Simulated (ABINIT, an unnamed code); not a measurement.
# A GW chain in ABINIT: KF (Pm-3m), part 2 of 2

Aim: the G0W0 gap of KF (Pm-3m) on LDA, step by step.

ABINIT 10.8.3.22 (patched build); LDA and many-body steps on it, plane waves. Known limits of the many-body steps: not at the basis limit; coarse k mesh.

So far. Step 2 (Ground state): The gap is indirect, with the least direct gap 0.05 eV higher. Step 3 (Bands along the symmetry lines): The gap is 5.937 eV, as in the run before at this level.

### 4. Empty states on the mesh, 4×4×4 mesh, 94 bands

Level of this step: DFT, LDA, plane waves, norm-conserving pseudopotentials (ABINIT).

The sums over transitions need many empty states on a uniform mesh; this step solves for them.

run.abi reads:

```
acell 3*1.0 Angstrom
rprim 
  3.258955000000 0.000000000000 0.000000000000
  0.000000000000 3.258955000000 0.000000000000
  0.000000000000 0.000000000000 3.258955000000
ntypat 2
znucl 19 9
natom 2
typat 1 2
xred 
  0.000000000000 0.000000000000 0.000000000000
  0.500000000000 0.500000000000 0.500000000000
pp_dirpath "pseudos"
pseudos "K.upf, F.upf"
ecut 36
ngkpt 4 4 4
nshiftk 1
shiftk 0 0 0
kptopt 1
chksymbreak 0
iscf -2
irdden 1
istwfk *1
nband 94
nbdbuf 8
tolwfr 1e-09
nstep 60
prtvol 0
indata_prefix "in"
outdata_prefix "out"
tmpdata_prefix "tmp"
```

On the command line:

```sh
abinit run.abi > log
```

Numbers of over 12 decimals in the logs are rounded to 6 here.

What it wrote:

```text
.Version 10.8.3.22 of ABINIT. v10.8.2 released Aug 2026.

 Symmetries : space group Pm -3 m (#221); Bravais cP (primitive cubic)
[... echo of the input left out ...]
== DATASET  1 ==================================================================
-   mpi_nproc: 1, omp_nthreads: -1 (-1 if OMP is not activated)

--- !DatasetInfo
iteration_state: {dtset: 1, }
dimensions: {natom: 2, nkpt: 10, mband: 94, nsppol: 1, nspinor: 1, nspden: 1, mpw: 2469, }
cutoff_energies: {ecut:  36.0, pawecutdg:  -1.0, }
electrons: {nelect:   1.60000000E+01, charge:   0.00000000E+00, occopt:   1.00000000E+00, tsmear:   1.00000000E-02, }

 Real(R)+Recip(G) space primitive vectors, cartesian coordinates (Bohr,Bohr^-1):
 R(1)=  6.1585324  0.0000000  0.0000000  G(1)=  0.1623763  0.0000000  0.0000000
 R(2)=  0.0000000  6.1585324  0.0000000  G(2)=  0.0000000  0.1623763  0.0000000
 R(3)=  0.0000000  0.0000000  6.1585324  G(3)=  0.0000000  0.0000000  0.1623763
 Unit cell volume ucvol=  2.3357787E+02 bohr^3
 Angles (23,13,12)=  9.00000000E+01  9.00000000E+01  9.00000000E+01 degrees

 getcut: wavevector=  0.0000  0.0000  0.0000  ngfft=  36  36  36
         ecut(hartree)=     36.000   => boxcut(ratio)=   2.16426

--- Pseudopotential description ------------------------------------------------
- K Generated using ONCVPSP code by D. R. Hamann
- 19.00000   9.00000  180309                  znucl, zion, pspdat
12 -1012 2 -1 2170                            pspcod,pspxc,lmax,lloc,mmax
     nproj     2     2     2
  pspatm : epsatm=    8.21740868
         --- l  ekb(1:nproj) -->
             0   10.940065    0.829722
             1    4.437415    0.568178
             2   -3.386874   -1.066382
 pspatm: atomic psp has been read  and splines computed

- F Generated using ONCVPSP code by D. R. Hamann
-  9.00000   7.00000  201202                  znucl, zion, pspdat
12 -1012 2 -1 824                             pspcod,pspxc,lmax,lloc,mmax
     nproj     2     2     1
  pspatm : epsatm=    4.94580260
         --- l  ekb(1:nproj) -->
[...]
2   -2.364936
 pspatm: atomic psp has been read  and splines computed

--------------------------------------------------------------------------------

================================================================================
 prteigrs : about to open file out_EIG
 Non-SCF case, kpt    1 (  0.00000  0.00000  0.00000), residuals and eigenvalues=
  6.53E-10  2.96E-10  2.69E-10  3.48E-10  5.15E-10  6.78E-11  3.88E-10  6.96E-10
  1.42E-10  1.89E-10  3.11E-10  2.33E-10  4.62E-10  9.34E-10  9.90E-11  1.58E-10
  3.89E-10  1.95E-10  4.10E-10  3.50E-11  9.00E-11  4.99E-10  2.01E-10  6.52E-11
[...]
5.44E-10  4.21E-06  4.84E-06  3.73E-04  4.55E-06  4.65E-06
 -9.4696E-01 -6.4940E-01 -3.2977E-01 -3.2977E-01 -3.2977E-01  2.6363E-02
  2.6363E-02  2.6363E-02  2.4640E-01  3.2642E-01  3.2642E-01  5.3178E-01
[...]
3.3182E+00  3.3182E+00  3.3787E+00  3.3787E+00  3.3787E+00  3.7913E+00
  3.7913E+00  3.7949E+00  3.8046E+00  3.8046E+00
 prteigrs : prtvol=0 or 1, do not print more k-points.

--- !ResultsGS
iteration_state: {dtset: 1, }
comment   : Summary of ground state results
lattice_vectors:
- [  6.1585324,   0.0000000,   0.0000000, ]
- [  0.0000000,   6.1585324,   0.0000000, ]
- [  0.0000000,   0.0000000,   6.1585324, ]
lattice_lengths: [   6.15853,    6.15853,    6.15853, ]
lattice_angles: [ 90.000,  90.000,  90.000, ] # degrees, (23, 13, 12)
lattice_volume:   2.3357787E+02
convergence: {deltae:  0.000E+00, res2:  0.000E+00, residm:  9.983E-10, diffor:  0.000E+00, }
etotal    :  -5.46080978E+01
entropy   :   0.00000000E+00
fermie    :   2.82244235E-02
cartesian_stress_tensor: null
pressure_GPa: null
xred      :
- [  0.0000E+00,   0.0000E+00,   0.0000E+00,  K]
- [  5.0000E-01,   5.0000E-01,   5.0000E-01,  F]
cartesian_forces: null
force_length_stats: {min: null, max: null, mean: null, }

 Integrated electronic density in atomic spheres:
 ------------------------------------------------
 Atom  Sphere_radius  Integrated_density
[...]
================================================================================

 ----iterations are completed or convergence reached----

 Mean square residual over all n,k,spin=   39.776E-11; max=  99.829E-11
 reduced coordinates (array xred) for    2 atoms
       0.000000000000      0.000000000000      0.000000000000
       0.500000000000      0.500000000000      0.500000000000

 cartesian coordinates (angstrom) at end:
    1      0.000000     0.000000     0.000000
    2      1.629477     1.629477     1.629477
 length scales=  1.889726125908  1.889726125908  1.889726125908 bohr
              =  1.000000000000  1.000000000000  1.000000000000 angstroms
 prteigrs : about to open file out_EIG
 Eigenvalues (hartree) for nkpt=  10  k points:
 kpt#   1, nband= 94, wtk=  0.01563, kpt=  0.0000  0.0000  0.0000 (reduced coord)
[...]
2.94111    2.99681    2.99681    2.99681    3.00019    3.00019    3.00019    3.03361
   3.03361    3.30868    3.30868    3.31817    3.31817    3.31817    3.37870    3.37870
   3.37870    3.79132    3.79133    3.79487    3.80459    3.80459
 prteigrs : prtvol=0 or 1, do not print more k-points.

== END DATASET(S) ==============================================================
================================================================================

 -outvars: echo values of variables after computation  --------
            nband          94
             nkpt          10
          spgroup         221
 [... the other variables as echoed above ...]

 Calculation completed.
```

Numbers from this step:

```
gap                                                           : 5.937 eV
k of the valence top                                          : 0.5, 0.5, 0
k of the conduction bottom                                    : 0, 0, 0
least direct gap                                              : 5.988 eV
k points computed                                             : 10
lowest point of the top converged band, above the valence top : 89.5241 eV
```

On this mesh the gap is 5.937 eV.

### 5. Screening, 4×4×4 mesh, 86 bands, screening to 176.9 eV

The RPA dielectric matrix is built and inverted for each q.

This step: RPA screening on LDA, plane waves, norm-conserving pseudopotentials.

Edit run.abi of step 4 so:

```diff
@@ -20,10 +20,11 @@
 chksymbreak 0
-iscf -2
-irdden 1
 istwfk *1
-nband 94
-nbdbuf 8
-tolwfr 1e-09
-nstep 60
-prtvol 0
+occopt 1
+irdwfk 1
+optdriver 3
+nband 86
+ecuteps 6.5
+inclvkb 2
+awtr 1
+symchi 1
 indata_prefix "in"
```

On the command line:

```sh
abinit run.abi > log
```

What it wrote:

```text
.Version 10.8.3.22 of ABINIT. v10.8.2 released Aug 2026.

 Symmetries : space group Pm -3 m (#221); Bravais cP (primitive cubic)
[... echo of the input left out ...]
== DATASET  1 ==================================================================
-   mpi_nproc: 1, omp_nthreads: -1 (-1 if OMP is not activated)

--- !DatasetInfo
iteration_state: {dtset: 1, }
dimensions: {natom: 2, nkpt: 10, mband: 86, nsppol: 1, nspinor: 1, nspden: 1, mpw: 2469, }
cutoff_energies: {ecut:  36.0, pawecutdg:  -1.0, }
electrons: {nelect:   1.60000000E+01, charge:   0.00000000E+00, occopt:   1.00000000E+00, tsmear:   1.00000000E-02, }

 SCREENING: Calculation of the susceptibility and dielectric matrices

 Based on a program developped by R.W. Godby, V. Olevano, G. Onida, and L. Reining.
 Incorporated in ABINIT by V. Olevano, G.-M. Rignanese, and M. Torrent.
.Using double precision arithmetic ; gwpc =  8

[... cell and pseudopotentials left out ...]
--------------------------------------------------------------------------------

 ==== K-mesh for the wavefunctions ====
 Number of points in the irreducible wedge :    10
[... list of points left out ...]
 Together with 48 symmetry operations and time-reversal symmetry
 yields    64 points in the full Brillouin Zone.

 ==== Q-mesh for the screening function ====
 Number of points in the irreducible wedge :    10
[... list of points left out ...]
 Together with 48 symmetry operations and time-reversal symmetry
 yields    64 points in the full Brillouin Zone.

 setmesh: FFT mesh size selected  =    24x   24x   24
          total number of points  =        13824

 vcoul_init : cutoff-mode = AUXILIARY_FUNCTION
 q-points for optical limit:   1
     1)      0.000010    0.000020    0.000030

- screening: taking advantage of time-reversal symmetry
- Maximum band index for partially occupied states nbvw = 8
- Remaining bands to be divided among processors   nbcw = 78
- Number of bands treated by each node ~78

 Number of electrons calculated from density =   16.0000; Expected =   16.0000
 average of density, n =  0.068500
 r_s =    1.5161
 omega_plasma =   25.2464 [eV]

 calculating chi0 at frequencies [eV] :
  1    0.000000E+00    0.000000E+00
  2    0.000000E+00    2.524642E+01

--------------------------------------------------------------------------------
  q-point number  1        q = ( 0.000000, 0.000000, 0.000000) [r.l.u.]
--------------------------------------------------------------------------------
[... chi0 elements left out ...]
 For q-point:  0.000010 0.000020 0.000030
  dielectric constant =   2.1047
  dielectric constant without local fields =   2.3183

  Average fulfillment of the sum rule on Im[epsilon] for q-point    1 :     64.80  [%]
[... wings left out ...]
  q-point number  2        q = ( 0.250000, 0.000000, 0.000000) [r.l.u.]
--------------------------------------------------------------------------------
[... chi0 elements left out ...]
  Average fulfillment of the sum rule on Im[epsilon] for q-point    2 :     75.32  [%]

 [... 8 further q-points ...]
```

This step gave:

| Quantity | Value |
| --- | --- |
| ε∞ with local fields, on this mesh, along the program's q direction | 2.105 |
| the same without local fields | 2.318 |
| plasma frequency | 25.25 eV |
| plane waves in the screening matrix | 179 |

Local fields lower ε∞ by 9 %. On a Γ-centred mesh this coarse the value itself is usually too large, while a short band sum pulls it down.

### 6. Self-energy, 4×4×4 mesh, 86 bands, screening to 176.9 eV

The self-energy is evaluated for the states that the input lists, and the levels follow from it, in one-shot runs by the linearised quasiparticle equation.

This step: G0W0 on LDA, plane waves, norm-conserving pseudopotentials.

Edit run.abi of step 5 so:

```diff
@@ -23,8 +23,17 @@
 irdwfk 1
-optdriver 3
+optdriver 4
 nband 86
+gwcalctyp 0
+ecutsigx 36
+symsigma 1
+nkptgw 2
+kptgw 
+  0.5000000000 0.5000000000 0.0000000000
+  0.0000000000 0.0000000000 0.0000000000
+bdgw 
+  6 10
+  6 11
 ecuteps 6.5
-inclvkb 2
-awtr 1
-symchi 1
+irdscr 1
+ppmodel 1
 indata_prefix "in"
```

On the command line:

```sh
abinit run.abi > log
```

What it wrote:

```text
.Version 10.8.3.22 of ABINIT. v10.8.2 released Aug 2026.

 Symmetries : space group Pm -3 m (#221); Bravais cP (primitive cubic)
[... echo of the input left out ...]
== DATASET  1 ==================================================================
-   mpi_nproc: 1, omp_nthreads: -1 (-1 if OMP is not activated)

--- !DatasetInfo
iteration_state: {dtset: 1, }
dimensions: {natom: 2, nkpt: 10, mband: 86, nsppol: 1, nspinor: 1, nspden: 1, mpw: 2469, }
cutoff_energies: {ecut:  36.0, pawecutdg:  -1.0, }
electrons: {nelect:   1.60000000E+01, charge:   0.00000000E+00, occopt:   1.00000000E+00, tsmear:   1.00000000E-02, }

 SIGMA: Calculation of the GW corrections

 Based on a program developped by R.W. Godby, V. Olevano, G. Onida, and L. Reining.
 Incorporated in ABINIT by V. Olevano, G.-M. Rignanese, and M. Torrent.
.Using double precision arithmetic ; gwpc =  8

[... cell and pseudopotentials left out ...]
--------------------------------------------------------------------------------

 ==== K-mesh for the wavefunctions ====
 Number of points in the irreducible wedge :    10
[... list of points left out ...]
 Together with 48 symmetry operations and time-reversal symmetry
 yields    64 points in the full Brillouin Zone.

 ==== Q-mesh for screening function ====
 Number of points in the irreducible wedge :    10
[... list of points left out ...]
 Together with 48 symmetry operations and time-reversal symmetry
 yields    64 points in the full Brillouin Zone.

 vcoul_init : cutoff-mode = AUXILIARY_FUNCTION
 q-points for optical limit:   1
     1)      0.000010    0.000020    0.000030
 setmesh: FFT mesh size selected  =    36x   36x   36
          total number of points  =        46656

 Number of electrons calculated from density =   16.0000; Expected =   16.0000
 average of density, n =  0.068500
 r_s =    1.5161
 omega_plasma =   25.2464 [eV]

 === KS Band Gaps ===
  >>>> For spin  1
   Minimum direct gap =   5.9874 [eV], located at k-point      :   0.0000  0.0000  0.0000
   Fundamental gap    =   5.9367 [eV], Top of valence bands at :   0.5000  0.5000  0.0000
                                       Bottom of conduction at :   0.0000  0.0000  0.0000
 SIGMA fundamental parameters:
 PLASMON POLE MODEL  1
 number of plane-waves for SigmaX                 2469
 number of plane-waves for SigmaC and W            179
 number of plane-waves for wavefunctions          2469
 number of bands                                    86
 number of independent spin polarizations            1
 number of spinorial components                      1
 number of k-points in IBZ                          10
 number of q-points in IBZ                          10
 number of symmetry operations                      48
 number of k-points in BZ                           64
 number of q-points in BZ                           64
 number of frequencies for dSigma/dE                 9
 frequency step for dSigma/dE [eV]                0.25
 number of omega for Sigma on real axis              0
 max omega for Sigma on real axis  [eV]           0.00
 zcut for avoiding poles [eV]                     0.10

 EPSILON^-1 parameters (SCR file):
 dimension of the eps^-1 matrix on file            179
 dimension of the eps^-1 matrix used               179
 number of plane-waves for wavefunctions          2469
 number of bands                                    86
 number of q-points in IBZ                          10
 number of frequencies                               2
 number of real frequencies                          1
 number of imag frequencies                          1

 matrix elements of self-energy operator (all in [eV])

 Perturbative Calculation

--- !SelfEnergy_ee
iteration_state: {dtset: 1, }
kpoint     : [   0.500,    0.500,    0.000, ]
spin       : 1
KS_gap     :    8.292
QP_gap     :   12.892
Delta_QP_KS:    4.600
data: !SigmaeeData |
     Band     E0 <VxcDFT>   SigX SigC(E0)      Z dSigC/dE  Sig(E)    E-E0       E
        6   0.146 -20.671 -28.402   4.830   0.805  -0.243 -23.005  -2.334  -2.189
        7   0.146 -20.671 -28.402   4.830   0.805  -0.243 -23.005  -2.334  -2.189
        8   0.768 -21.873 -29.688   5.074   0.801  -0.248 -24.070  -2.197  -1.429
        9   9.060 -11.169  -5.336  -3.120   0.885  -0.130  -8.767   2.403  11.463
       10   9.526 -10.662  -4.631  -3.298   0.885  -0.130  -8.243   2.419  11.946

--- !SelfEnergy_ee
iteration_state: {dtset: 1, }
kpoint     : [   0.000,    0.000,    0.000, ]
spin       : 1
KS_gap     :    5.987
QP_gap     :    9.947
Delta_QP_KS:    3.959
data: !SigmaeeData |
     Band     E0 <VxcDFT>   SigX SigC(E0)      Z dSigC/dE  Sig(E)    E-E0       E
        6   0.717 -21.747 -29.513   5.009   0.802  -0.247 -23.959  -2.212  -1.494
        7   0.717 -21.747 -29.513   5.009   0.802  -0.247 -23.959  -2.212  -1.494
        8   0.717 -21.747 -29.513   5.009   0.802  -0.247 -23.959  -2.212  -1.494
        9   6.705 -10.046  -4.987  -3.087   0.886  -0.129  -8.298   1.748   8.452
       10   8.882 -10.760  -4.750  -3.183   0.887  -0.128  -8.253   2.506  11.389
       11   8.882 -10.760  -4.750  -3.183   0.887  -0.128  -8.253   2.506  11.389

== END DATASET(S) ==============================================================
================================================================================

 -outvars: echo values of variables after computation  --------
           etotal      0.0000000000E+00
            nband          86
             nkpt          10
          spgroup         221
 [... the other variables as echoed above ...]

 Calculation completed.
```

This step gave:

| Item | Value |
| --- | --- |
| G0W0 gap on the points computed | 9.881 eV |
| starting gap on the mesh | 5.937 eV |
| k of the valence top | 0.5, 0.5, 0 |
| k of the conduction bottom | 0, 0, 0 |
| Z at the valence top | 0.801 |
| Z at the conduction bottom | 0.886 |
| least direct G0W0 gap on the computed points | 9.946 eV |

The gap on the mesh goes from 5.94 eV to 9.88 eV, a correction of +3.94 eV.

Limits: finite bands, cutoff and mesh; coarse k mesh. v1 is the top filled band, c1 the lowest empty one. The levels before and after the correction (eV, zero at the valence-band top of each column):

```tsv
	conduction bottom	valence top
Kohn-Sham	5.94	0.00
G0W0	9.88	0.00
```

```tsv
	level	energy (eV)
Kohn-Sham	(0.5 0.5 0) v3-v2	-0.622
Kohn-Sham	(0.5 0.5 0) v1	0.000
Kohn-Sham	(0.5 0.5 0) c1	8.292
Kohn-Sham	(0.5 0.5 0) c2	8.758
Kohn-Sham	Γ v3-v1	-0.051
Kohn-Sham	Γ c1	5.937
Kohn-Sham	Γ c2-c3	8.114
G0W0	(0.5 0.5 0) v3-v2	-0.760
G0W0	(0.5 0.5 0) v1	0.000
G0W0	(0.5 0.5 0) c1	12.892
G0W0	(0.5 0.5 0) c2	13.375
G0W0	Γ v3-v1	-0.065
G0W0	Γ c1	9.881
G0W0	Γ c2-c3	12.818
```

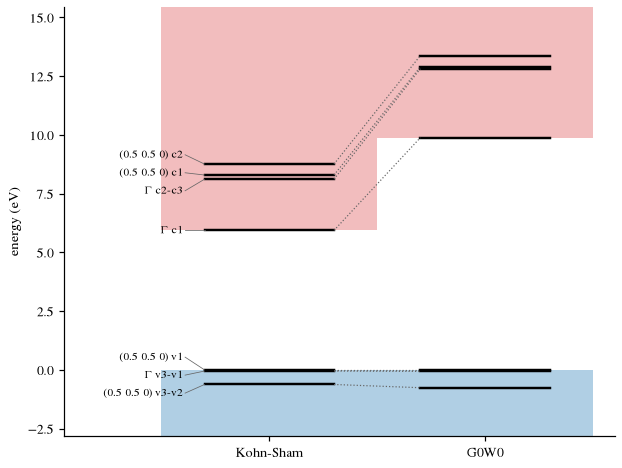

Levels before and after the correction. Shaded: valence and conduction bands.

### 8. What came out

```json
{"LDA gap": "5.94 eV, indirect", "G0W0 gap on the mesh": "9.88 eV", "GW settings": "4×4×4 mesh, 86 bands, screening to 176.9 eV, Godby-Needs plasmon pole", "known limits": "not at the basis limit; coarse k mesh"}
```

In words: G0W0 moves the gap on the mesh from 5.94 eV to 9.88 eV (+3.94 eV), with Z of 0.80 and 0.89 at the edges. Local fields lower the RPA ε∞ on this mesh from 2.32 to 2.10; a Γ-centred mesh this coarse tends to raise both, most where the direct gap is narrow, while a short band sum lowers them. Only 2 of the mesh's irreducible points were corrected, so a valley elsewhere could overtake. Bands and cutoff are finite, so the gap is not at the basis limit. The miss can reach some tenths of an eV and take either sign; the mesh is an error of its own. In the G0W0 run levels were corrected at 2 k points alone, so a gap called «on the mesh» is the least over those, and an edge elsewhere would be missed. The 4×4×4 mesh is coarse for this cell, which bears on the long-range parts of exchange and screening.

[Paths, hosts, dates, memory and timing lines, banners, echoed tables and standing remarks are left out of the program output.]

[Logs are printed without paths, hosts, clocks, repeated set-up lines and the standing remarks that a program may print on its own settings, such as how far it seeks lower states.]

[Runs of the session that timed out or met a known fault of the program may be left out.]

[Hosts, paths, dates, database ids (printed as entryN), source tags and the programs' standing remarks are cut or masked in the printed files.]

[G0W0 gaps are taken among the corrected bands and points alone; a level outside them can change the order at an edge.]

[Where the unnamed code stands beside ABINIT at settings called matched, ABINIT's density can come from a denser mesh and the files from another edition; pairs whose starting gaps differed by over 0.03 eV were left out, so agreement reads better than it is.]
